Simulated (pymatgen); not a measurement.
# Powder pattern of EuNi₂As₂

EuNi₂As₂ is tetragonal, space group I4/mmm (No. 139). What is shown is a simulation from the crystal structure: Cr Kα radiation (2.2910 Å), from 10° to 120°, kinematic theory, the atoms at rest. Lines under 1 % of the strongest are left out.

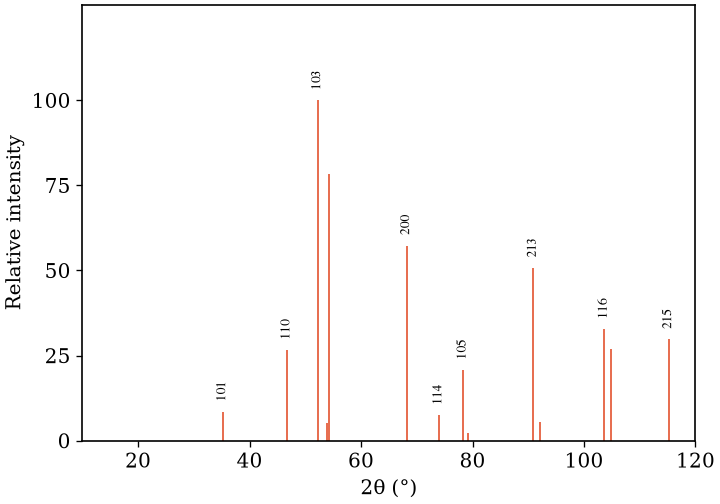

**(200) stands at 68.18° and (004) at 53.80°. What are a and c of this tetragonal cell?** (200) gives a = d√(h² + k²) = 2.044 × 2.000 = 4.09 Å; (004) gives c = 4d = 4 × 2.532 = 10.13 Å.

**Where would the line at 68.18° stand with Cu Kα radiation (1.54184 Å)?** The spacing stays at 2.044 Å, so sin θ = 1.54184 / (2 × 2.044) = 0.3772 and 2θ = 44.3°.

**What d belongs to the highest line, at 2θ = 52.22°?** d = λ / (2 sin θ) = 2.2910 / (2 × sin 26.110°) = 2.603 Å; the planes are (103).

Run time: 2.4 s on 1 thread of AMD EPYC 7R43 (Zen 3), shared host (pymatgen, X-ray powder pattern, EuNi2As2).
